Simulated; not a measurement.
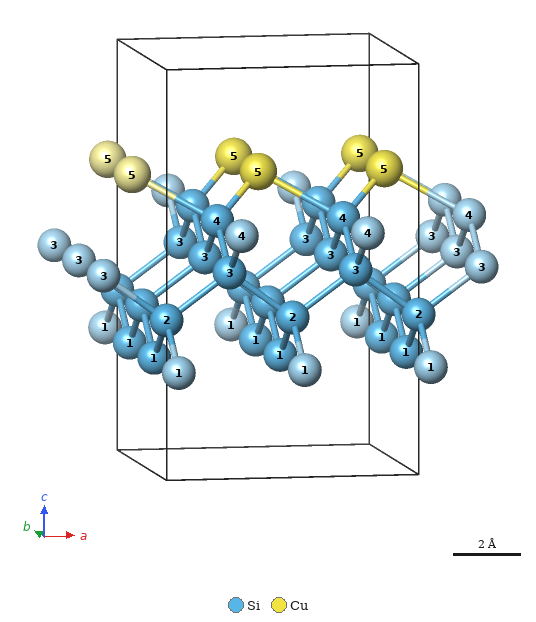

*The structure as given in the input (ball-and-stick view of the 2 × 2 repeat of the cell, with the vacuum cut short, seen slightly off an axis; neighbours outside the cell are drawn fainter; atoms are numbered from 1 in the order of the input). An atom can appear more than once, as a periodic image.*

**Run report: CuSi$_{4}$, geometry relaxation (part 1 of 3)**

- system: CuSi$_{4}$ (slab, 5 atoms in the cell)
- method: DFT PBE, scalar-relativistic, plane waves, PAW, PAW set soft_1, spin-polarised

The structure derives from an entry of the Crystallography Open Database. The input holds or restrains some coordinates. Forces given for the steps count only the free coordinates. Figures and captions count atoms from 1; the log counts them from 0 in places.

The input:
```yaml
crystal:
  lattice:
    - [3.8675355701, 0.0, 0.0]
    - [0.0, 3.8675355701, 0.0]
    - [0.0, 0.0, 19.6115149602]
  atoms:
    - { symbol: Si, position: [0.0, 0.5, 0.2039618055] }
    - { symbol: Si, position: [0.0, 0.0, 0.2736851449] }
    - { symbol: Si, position: [0.5, 0.0, 0.3452315365] }
    - { symbol: Si, position: [0.5, 0.5, 0.4136098092] }
    - { symbol: Cu, position: [0.875, 0.75, 0.4823502525], spin: 1.0 }
basis:
  ecutwfc: 420
kpoints:
  mp_grid: { grid: [7, 7, 1] }
hamiltonian:
  xc: pbe
  pseudopotentials: { kind: paw, paw: { folder: soft_1 } }
scf:
  occupations: { method: gaussian, width: 0.05 }
output:
  forces: true
  eigenvalues: true
  populations: true
magnetization:
  spin_polarized: true
relax:
  adjacent_minimum: "off"
  f_tol: 0.025
  max_steps: 16
  constraints: [{ sites: [0, 1, 2, 3] }, { sites: [4], fix: xy }]
efield:
  axis: 3
  dipole_correction: true
  ramp_width: 0.04
```

Machine: 1 thread of Intel Xeon @ 2.50GHz (Skylake/Cascade Lake), 64 GiB of memory available, shared host.

Launched with:
```bash
dft run input.yaml --threads 1 --pin off --max-ram 3072MiB --backend cpu --events-out ev --progress --plain --runs-dir out
```

What the program printed:
```
Engine: dft, x86_64-unknown-linux-gnu
Pseudopotentials: kind: paw
Pseudopotential: Si, paw, valence charge 4, recommended cutoff 420 eV (normal), [file]
Pseudopotential: Cu, paw, valence charge 19, recommended cutoff 420 eV (normal), [file]
Functional definition: PBE
  parameter kappa = 0.804
  parameter beta = 0.06672455060314922
  exchange = pbe_x(kappa = kappa, mu = beta*pi^2/3)
  correlation = pbe_c(beta = beta)
Crystal: 5 atoms, lattice volume = 293.346 Å³
Basis set: ecut = 420 eV, 5801 PW (Γ), exchange–correlation on 54×54×270 points (8 copies of the dense FFT grid, shifted against one another)
Bands: 23, of which v1, the nominal top of the filled ones, is band 18 counted from 1 (17 counted from 0)
Symmetry: 1 space group operations
k-points: 25 of 49 (time reversal used)
Non-local potential: Si, projectors of the file, l = 0: 2, l = 1: 2, l = 2: 1
Non-local potential: Cu, projectors of the file, l = 0: 3, l = 1: 2, l = 2: 3, l = 3: 1
PAW form: soft (Blöchl's): semilocal exchange-correlation on the pseudo side does not see the compensation charge
PAW one-centre angular grid: Si, 110 points (default); XC on 64 Gauss nodes
PAW one-centre angular grid: Cu, 590 points (default); XC on 64 Gauss nodes
Initial density: superposition of atomic densities (neutral atoms: chi_scale 0, normalization atom)
Starting moments: Σ|m| = 1 μB on 1 of 5 sites
Initial wavefunctions: pseudopotential atomic-orbital guess
Functional: x = pbe(κ = 0.804, μ = 0.2195149727645171), c = pbe(β = 0.06672455060314922)
SCF iter   1: F=—  HF=-9166.957791 eV  |F-HF|=—  |Δ(HF+E_count)|=         —  Δρ=6.98e-2 (↑5.75e-2 ↓6.98e-2)  dr2=7.26e1  dr2_m=1.33e-1  M=1.105 μB ∫|m|=1.294 μB  β_m=1.00  ethr=3.10e-3  p=-0.000 e·Å  D=-8.19e-6 V/Å  ΔV_dip=0.00 eV  dr2_dipole=1.48e1  V_vac-E_F(+/−)=5.11/5.11 eV  ⟨swp⟩=11.0  Hψ=8153  notcnv=0
efield: sawtooth ramp at fractional position 0.8232 (placed from the atoms, in the widest stretch of the axis that holds none; the zero of the levels goes with the place), width 0.0400; the density the first Hamiltonian is built on has a dipole p = -0.000 e·Å; the dipole correction subtracts the counter field D = -8.19e-6 V/Å, which shifts the + side's vacuum level by +0.00 eV against the − side's; the planar-averaged density in the ramp window peaks in size at 9.3e-6 e/Å³
preconditioner: auto → LDOS  [metal: Δε(μ)=0.001 eV  Ē_g=5.636 eV  σ=0.050 eV  W_gap=0.01  n_scr=38 (ndim 8)  ℏωp=11.3 eV  f_vac=0.534  D(μ)=8.28/eV (n_scr^D=50)]
spin=Collinear: LDOS preconditioning applied to the charge; magnetization (m = ρ↑ − ρ↓) channel mixes plain (no charge-response kernel on spin).
SCF iter   2: F=—  HF=-9165.154725 eV  |F-HF|=—  |Δ(HF+E_count)|=    1.80e0  Δρ=4.85e-2 (↑4.85e-2 ↓4.06e-2)  dr2=3.83e1  dr2_m=7.90e-2  M=0.998 μB ∫|m|=1.149 μB  β_m=0.30  ethr=3.10e-3  p=0.042 e·Å  D=2.60e-2 V/Å  ΔV_dip=-0.51 eV  dr2_dipole=8.43e0  V_vac-E_F(+/−)=4.63/5.14 eV  ⟨swp⟩=2.8  Hψ=2175  notcnv=0  defer=41  κ⁻¹=1.0e0(r=1)
SCF iter   3: F=—  HF=-9163.678219 eV  |F-HF|=—  |Δ(HF+E_count)|=    1.48e0  Δρ=3.74e-2 (↑3.74e-2 ↓2.14e-2)  dr2=1.64e0  dr2_m=2.06e0  M=0.199 μB ∫|m|=0.338 μB  β_m=0.30  ethr=3.10e-3  p=0.150 e·Å  D=9.24e-2 V/Å  ΔV_dip=-1.81 eV  dr2_dipole=3.91e-2  V_vac-E_F(+/−)=3.33/5.14 eV  ⟨swp⟩=4.7  Hψ=2967  notcnv=0  defer=41  κ⁻¹=1.2e-2(r=2)
SCF iter   4: F=—  HF=-9163.769774 eV  |F-HF|=—  |Δ(HF+E_count)|=   9.16e-2  Δρ=2.64e-2 (↑2.64e-2 ↓1.98e-2)  dr2=5.34e-1  dr2_m=1.30e0  M=0.167 μB ∫|m|=0.247 μB  β_m=0.30  ethr=3.10e-3  p=0.120 e·Å  D=7.39e-2 V/Å  ΔV_dip=-1.45 eV  dr2_dipole=5.33e-2  V_vac-E_F(+/−)=3.77/5.22 eV  ⟨swp⟩=2.5  Hψ=1773  notcnv=0  defer=55  κ⁻¹=7.6e-3(r=3)
SCF iter   5: F=—  HF=-9164.020613 eV  |F-HF|=—  |Δ(HF+E_count)|=   2.51e-1  Δρ=1.95e-2 (↑1.95e-2 ↓1.50e-2)  dr2=1.73e-1  dr2_m=7.63e-1  M=0.157 μB ∫|m|=0.209 μB  β_m=0.30  ethr=1.53e-3  p=0.117 e·Å  D=7.25e-2 V/Å  ΔV_dip=-1.42 eV  dr2_dipole=2.66e-2  V_vac-E_F(+/−)=3.90/5.32 eV  ⟨swp⟩=2.6  Hψ=1612  notcnv=0  defer=56  κ⁻¹=4.6e-4(r=4)
SCF iter   6: F=—  HF=-9164.158775 eV  |F-HF|=—  |Δ(HF+E_count)|=   1.38e-1  Δρ=1.39e-2 (↑1.39e-2 ↓1.21e-2)  dr2=4.56e-2  dr2_m=4.42e-1  M=0.141 μB ∫|m|=0.177 μB  β_m=0.30  ethr=4.93e-4  p=0.124 e·Å  D=7.66e-2 V/Å  ΔV_dip=-1.50 eV  dr2_dipole=4.02e-3  V_vac-E_F(+/−)=3.87/5.38 eV  ⟨swp⟩=2.4  Hψ=1724  notcnv=0  defer=54  κ⁻¹=8.2e-5(r=5)
SCF iter   7: F=—  HF=-9164.232625 eV  |F-HF|=—  |Δ(HF+E_count)|=   7.39e-2  Δρ=1.04e-2 (↑9.14e-3 ↓1.04e-2)  dr2=9.11e-3  dr2_m=2.55e-1  M=0.122 μB ∫|m|=0.149 μB  β_m=0.44  ethr=1.30e-4  p=0.133 e·Å  D=8.23e-2 V/Å  ΔV_dip=-1.61 eV  dr2_dipole=7.21e-4  V_vac-E_F(+/−)=3.84/5.45 eV  ⟨swp⟩=2.7  Hψ=1921  notcnv=0  defer=54
Mixer restart at iter 7: flushing history
spin-set hold released at iteration 7 (site moments contracting): the magnetisation degrees of freedom join the quasi-Newton model from the next iteration; the mixer history was flushed
SCF iter   8: F=—  HF=-9164.247326 eV  |F-HF|=—  |Δ(HF+E_count)|=   1.47e-2  Δρ=6.19e-3 (↑5.61e-3 ↓6.19e-3)  dr2=4.78e-3  dr2_m=9.32e-2  M=0.114 μB ∫|m|=0.135 μB  β_m=0.56  ethr=2.60e-5  p=0.134 e·Å  D=8.24e-2 V/Å  ΔV_dip=-1.62 eV  dr2_dipole=6.43e-4  V_vac-E_F(+/−)=3.84/5.45 eV  ⟨swp⟩=1.7  Hψ=1693  notcnv=0  defer=54
density mixer auto → msr1: a metal under ldos (density of states about μ 0.78 of a free-electron gas's, 38 screened modes)
SCF iter   9: F=—  HF=-9164.261235 eV  |F-HF|=—  |Δ(HF+E_count)|=   1.39e-2  Δρ=5.31e-4 (↑4.57e-4 ↓5.31e-4)  dr2=2.38e-3  dr2_m=6.05e-5  M=0.088 μB ∫|m|=0.097 μB  β_m=0.72  ethr=1.37e-5  p=0.133 e·Å  D=8.19e-2 V/Å  ΔV_dip=-1.61 eV  dr2_dipole=1.82e-4  V_vac-E_F(+/−)=3.85/5.46 eV  ⟨swp⟩=2.0  Hψ=2108  notcnv=0  defer=54
SCF iter  10: F=—  HF=-9164.264697 eV  |F-HF|=—  |Δ(HF+E_count)|=   3.46e-3  Δρ=6.05e-4 (↑6.05e-4 ↓5.28e-4)  dr2=2.12e-3  dr2_m=2.29e-5  M=0.075 μB ∫|m|=0.079 μB  β_m=0.62  ethr=6.80e-6  p=0.136 e·Å  D=8.37e-2 V/Å  ΔV_dip=-1.64 eV  dr2_dipole=1.18e-4  V_vac-E_F(+/−)=3.82/5.46 eV  ⟨swp⟩=2.0  Hψ=1945  notcnv=0  defer=54
SCF iter  11: F=—  HF=-9164.264594 eV  |F-HF|=—  |Δ(HF+E_count)|=   1.03e-4  Δρ=1.01e-4 (↑8.62e-5 ↓1.01e-4)  dr2=9.10e-5  dr2_m=1.09e-5  M=0.068 μB ∫|m|=0.070 μB  β_m=0.76  ethr=6.05e-6  p=0.134 e·Å  D=8.26e-2 V/Å  ΔV_dip=-1.62 eV  dr2_dipole=1.84e-5  V_vac-E_F(+/−)=3.84/5.46 eV  ⟨swp⟩=2.0  Hψ=1913  notcnv=0  defer=54
SCF iter  12: F=—  HF=-9164.264638 eV  |F-HF|=—  |Δ(HF+E_count)|=   4.43e-5  Δρ=7.24e-5 (↑4.83e-5 ↓7.24e-5)  dr2=2.31e-5  dr2_m=5.98e-6  M=0.061 μB ∫|m|=0.062 μB  β_m=0.88  ethr=2.60e-7  p=0.134 e·Å  D=8.27e-2 V/Å  ΔV_dip=-1.62 eV  dr2_dipole=3.42e-6  V_vac-E_F(+/−)=3.84/5.46 eV  ⟨swp⟩=2.1  Hψ=1550  notcnv=0  defer=54
SCF iter  13: F=—  HF=-9164.264678 eV  |F-HF|=—  |Δ(HF+E_count)|=   3.97e-5  Δρ=3.42e-5 (↑3.14e-5 ↓3.42e-5)  dr2=5.24e-7  dr2_m=2.82e-6  M=0.048 μB ∫|m|=0.049 μB  β_m=0.94  ethr=4.46e-8  p=0.134 e·Å  D=8.27e-2 V/Å  ΔV_dip=-1.62 eV  dr2_dipole=6.05e-8  V_vac-E_F(+/−)=3.84/5.46 eV  ⟨swp⟩=14.4  Hψ=7141  notcnv=0
SCF iter  14: F=—  HF=-9164.264692 eV  |F-HF|=—  |Δ(HF+E_count)|=   1.44e-5  Δρ=2.96e-5 (↑2.96e-5 ↓2.75e-5)  dr2=1.14e-6  dr2_m=2.12e-6  M=0.041 μB ∫|m|=0.042 μB  β_m=0.97  ethr=1.50e-9  p=0.134 e·Å  D=8.27e-2 V/Å  ΔV_dip=-1.62 eV  dr2_dipole=2.48e-7  V_vac-E_F(+/−)=3.84/5.46 eV  ⟨swp⟩=6.3  Hψ=4761  notcnv=0
SCF iter  15: F=—  HF=-9164.264714 eV  |F-HF|=—  |Δ(HF+E_count)|=   2.23e-5  Δρ=2.43e-5 (↑2.43e-5 ↓1.65e-5)  dr2=1.07e-6  dr2_m=9.65e-7  M=0.026 μB ∫|m|=0.026 μB  β_m=0.98  ethr=1.50e-9  p=0.134 e·Å  D=8.27e-2 V/Å  ΔV_dip=-1.62 eV  dr2_dipole=2.52e-7  V_vac-E_F(+/−)=3.84/5.46 eV  ⟨swp⟩=7.8  Hψ=5199  notcnv=0
SCF iter  16: F=—  HF=-9164.264728 eV  |F-HF|=—  |Δ(HF+E_count)|=   1.37e-5  Δρ=9.03e-6 (↑6.51e-6 ↓9.03e-6)  dr2=1.31e-6  dr2_m=8.06e-8  M=0.006 μB ∫|m|=0.006 μB  β_m=0.94  ethr=1.50e-9  p=0.134 e·Å  D=8.28e-2 V/Å  ΔV_dip=-1.62 eV  dr2_dipole=5.91e-7  V_vac-E_F(+/−)=3.84/5.46 eV  ⟨swp⟩=8.0  Hψ=5684  notcnv=0
SCF iter  17: F=—  HF=-9164.264729 eV  |F-HF|=—  |Δ(HF+E_count)|=   6.03e-7  Δρ=3.82e-6 (↑3.82e-6 ↓2.07e-6)  dr2=2.50e-7  dr2_m=1.35e-8  M=0.001 μB ∫|m|=0.001 μB  β_m=0.97  ethr=1.50e-9  p=0.134 e·Å  D=8.28e-2 V/Å  ΔV_dip=-1.62 eV  dr2_dipole=3.97e-8  V_vac-E_F(+/−)=3.84/5.46 eV  ⟨swp⟩=6.0  Hψ=4636  notcnv=0
SCF iter  18: F=—  HF=-9164.264729 eV  |F-HF|=—  |Δ(HF+E_count)|=   1.28e-8  Δρ=2.38e-6 (↑2.38e-6 ↓2.04e-6)  dr2=3.79e-8  dr2_m=7.31e-9  M=0.001 μB ∫|m|=0.001 μB  β_m=0.98  ethr=7.15e-10  p=0.134 e·Å  D=8.28e-2 V/Å  ΔV_dip=-1.62 eV  dr2_dipole=4.77e-9  V_vac-E_F(+/−)=3.84/5.46 eV  ⟨swp⟩=2.6  Hψ=2466  notcnv=0
SCF iter  19: F=-9164.264729 eV  HF=-9164.264729 eV  |F-HF|=2.38e-9  |Δ(HF+E_count)|=   9.85e-8  Δρ=1.24e-6 (↑1.24e-6 ↓7.55e-7)  dr2=1.08e-8  dr2_m=1.63e-9  M=0.001 μB ∫|m|=0.001 μB  ethr=1.08e-10  p=0.134 e·Å  D=8.28e-2 V/Å  ΔV_dip=-1.62 eV  dr2_dipole=5.58e-10  V_vac-E_F(+/−)=3.84/5.46 eV  ⟨swp⟩=3.6  Hψ=3152  notcnv=0
WARN: the starting moments were not kept: the SCF closed with an absolute magnetisation of 5.4e-4 μB, where they sum to 1 μB in size (1 site). That is at most 0.1 of that sum. Measured as dr2_m measures the in/out step, that magnetisation stands 2.2e-8 eV from none, at or under the dr2_threshold of 1.6e-5 eV: it is no larger than a step whose dr2_m would equal this threshold. The system may hold no moment; this SCF shows only that its start led to no more than that. To try another start: raise the starting moments (crystal.atoms[].spin, magnetization.per_species, magnetization.initial_magnetization, or on a non-collinear deck that types none of these the spinor_matrix: blocks that start its atoms; where the total moment is fixed, keep their sum and leave initial_magnetization as it is; typed ones take the place of any that the run laid by itself, positive ones on a crystal's lanthanoids without a Hubbard term where scf.initial_density.shell_occupations: [] is typed) or, if the notice of its spin-set hold's release reads "site moments contracting" or "site moments show no strong build", lengthen the hold (scf.mixing.spin_hold: { on: { confirm: 4 } }). Each may lead to a state that holds a moment. A second SCF, from the converged charge density, with the starting moments and any scf.initial_density.shell_occupations laid on it anew, would have followed, and was not run: the deck does not ask for one (magnetization.retry_lost_moments is false, the default). To let it run, set magnetization.retry_lost_moments: true and run the deck again, where that key's refused combinations let it; where memory then withholds it, that run's warning says so.
SCF 1 converged in 19 iterations: F = -9164.264729 eV  dr2 = 1.08e-8
  greatest PAW one-centre occupation: 1.000 electrons in one spin orbital (limit 2), on the Cu atom at site 4 (counted from 0), in its partial waves of l = 0
relax step   1: F+E_penalty+E_count = -9164.26472887 eV  Δ(F+E_penalty+E_count) = +0.000e0 eV  max|allowed force component| = 4.371e-1 eV/Å  Δτ_max = 0.0000 Å  (19 SCF iters, dr2 threshold 1.56e-5 eV, accepted)
Initial density: handed on by an earlier stage of this run
Starting moments: Σ|m| = 1 μB on 1 of 5 sites; this step starts from the density that it was given
Initial wavefunctions: those handed on with the density
iter 1 solved again at ethr=6.32e-5 eV; its pass at ethr=3.10e-3 eV (dr2=2.21e-2 eV) is discarded
SCF iter   1: F=—  HF=-9164.241126 eV  |F-HF|=—  |Δ(HF+E_count)|=         —  Δρ=6.18e-3 (↑6.18e-3 ↓4.65e-3)  dr2=2.13e-2  dr2_m=7.34e-2  M=-0.001 μB ∫|m|=0.009 μB  β_m=0.30  ethr=6.32e-5  p=0.134 e·Å  D=8.28e-2 V/Å  ΔV_dip=-1.62 eV  dr2_dipole=1.46e-4  V_vac-E_F(+/−)=3.84/5.46 eV  ⟨swp⟩=1.1  Hψ=3918  notcnv=0  defer=54
efield: sawtooth ramp at fractional position 0.8232 (handed on by an earlier solve), width 0.0400; the density the first Hamiltonian is built on has a dipole p = 0.134 e·Å; the dipole correction subtracts the counter field D = 8.28e-2 V/Å, which shifts the + side's vacuum level by -1.62 eV against the − side's; the planar-averaged density in the ramp window peaks in size at 8.5e-6 e/Å³
preconditioner: auto → LDOS  [metal: Δε(μ)=0.032 eV  Ē_g=6.012 eV  σ=0.050 eV  W_gap=0.34  n_scr=38 (ndim 8)  ℏωp=11.3 eV  f_vac=0.546  D(μ)=4.83/eV (n_scr^D=22)]
spin=Collinear: LDOS preconditioning applied to the charge; magnetization (m = ρ↑ − ρ↓) channel mixes plain (no charge-response kernel on spin).
SCF iter   2: F=—  HF=-9164.262472 eV  |F-HF|=—  |Δ(HF+E_count)|=   2.13e-2  Δρ=4.22e-3 (↑4.22e-3 ↓3.26e-3)  dr2=9.39e-3  dr2_m=3.59e-2  M=-0.001 μB ∫|m|=0.008 μB  β_m=0.62  ethr=6.10e-5  p=0.131 e·Å  D=8.10e-2 V/Å  ΔV_dip=-1.59 eV  dr2_dipole=4.33e-4  V_vac-E_F(+/−)=3.88/5.46 eV  ⟨swp⟩=1.3  Hψ=1113  notcnv=0  defer=54
density mixer auto → msr1: a metal under ldos (density of states about μ 0.78 of a free-electron gas's, 38 screened modes)
SCF iter   3: F=—  HF=-9164.285213 eV  |F-HF|=—  |Δ(HF+E_count)|=   2.27e-2  Δρ=1.11e-3 (↑1.11e-3 ↓1.05e-3)  dr2=8.75e-3  dr2_m=1.61e-4  M=0.000 μB ∫|m|=0.002 μB  β_m=0.51  ethr=2.68e-5  p=0.133 e·Å  D=8.19e-2 V/Å  ΔV_dip=-1.61 eV  dr2_dipole=1.23e-4  V_vac-E_F(+/−)=3.86/5.46 eV  ⟨swp⟩=2.3  Hψ=1881  notcnv=0  defer=54
SCF iter   4: F=—  HF=-9164.283658 eV  |F-HF|=—  |Δ(HF+E_count)|=   1.55e-3  Δρ=2.46e-4 (↑2.46e-4 ↓2.42e-4)  dr2=1.14e-3  dr2_m=3.43e-6  M=0.000 μB ∫|m|=0.002 μB  β_m=0.70  ethr=2.50e-5  p=0.131 e·Å  D=8.06e-2 V/Å  ΔV_dip=-1.58 eV  dr2_dipole=1.20e-4  V_vac-E_F(+/−)=3.88/5.46 eV  ⟨swp⟩=2.0  Hψ=1384  notcnv=0  defer=54
SCF iter   5: F=—  HF=-9164.283936 eV  |F-HF|=—  |Δ(HF+E_count)|=   2.78e-4  Δρ=1.69e-4 (↑1.62e-4 ↓1.69e-4)  dr2=3.35e-4  dr2_m=7.45e-7  M=0.000 μB ∫|m|=0.001 μB  β_m=0.65  ethr=3.26e-6  p=0.131 e·Å  D=8.06e-2 V/Å  ΔV_dip=-1.58 eV  dr2_dipole=1.02e-5  V_vac-E_F(+/−)=3.88/5.46 eV  ⟨swp⟩=1.0  Hψ=1105  notcnv=0  defer=54
SCF iter   6: F=—  HF=-9164.283964 eV  |F-HF|=—  |Δ(HF+E_count)|=   2.83e-5  Δρ=4.01e-5 (↑3.41e-5 ↓4.01e-5)  dr2=2.12e-5  dr2_m=2.06e-7  M=0.000 μB ∫|m|=0.000 μB  β_m=0.72  ethr=9.58e-7  p=0.131 e·Å  D=8.07e-2 V/Å  ΔV_dip=-1.58 eV  dr2_dipole=1.28e-6  V_vac-E_F(+/−)=3.88/5.46 eV  ⟨swp⟩=2.5  Hψ=1516  notcnv=0  defer=54
iter 7 did not close the SCF: its close was put off for a magnetic moment that had not settled (scf_convergence_deferred on its scf_iter line)
SCF iter   7: F=-9164.283965 eV  HF=-9164.283970 eV  |F-HF|=4.27e-6  |Δ(HF+E_count)|=   5.47e-6  Δρ=1.30e-5 (↑1.22e-5 ↓1.30e-5)  dr2=4.56e-6  dr2_m=1.05e-8  M=0.000 μB ∫|m|=0.000 μB  β_m=0.80  ethr=3.41e-8  p=0.131 e·Å  D=8.06e-2 V/Å  ΔV_dip=-1.58 eV  dr2_dipole=6.35e-7  V_vac-E_F(+/−)=3.88/5.46 eV  ⟨swp⟩=11.8  Hψ=5848  notcnv=0
SCF iter   8: F=-9164.283969 eV  HF=-9164.283970 eV  |F-HF|=5.98e-7  |Δ(HF+E_count)|=   1.59e-7  Δρ=3.03e-6 (↑2.60e-6 ↓3.03e-6)  dr2=5.25e-7  dr2_m=6.98e-10  M=0.000 μB ∫|m|=0.000 μB  ethr=1.30e-8  p=0.131 e·Å  D=8.06e-2 V/Å  ΔV_dip=-1.58 eV  dr2_dipole=1.88e-7  V_vac-E_F(+/−)=3.88/5.46 eV  ⟨swp⟩=3.4  Hψ=3714  notcnv=0
the starting moments were not kept: the SCF closed with an absolute magnetisation of 3.2e-4 μB, where they sum to 1 μB in size (1 site). That is at most 0.1 of that sum. Measured as dr2_m measures the in/out step, that magnetisation stands 6.3e-9 eV from none, at or under the dr2_threshold of 1.2e-5 eV: it is no larger than a step whose dr2_m would equal this threshold.
SCF 2 converged in 8 iterations: F = -9164.283969 eV  dr2 = 5.25e-7
relax step   2: F+E_penalty+E_count = -9164.28396897 eV  Δ(F+E_penalty+E_count) = -1.924e-2 eV  max|allowed force component| = 2.412e-1 eV/Å  Δτ_max = 0.0565 Å  (8 SCF iters, dr2 threshold 1.19e-5 eV, accepted)
```

Time and hardware: the PBE relaxation behind this (5 atoms in its input) took 2.7 min (wall time) on one thread of Intel Xeon Platinum 8259CL (Skylake/Cascade Lake). The machine was shared, and the program was a development build.
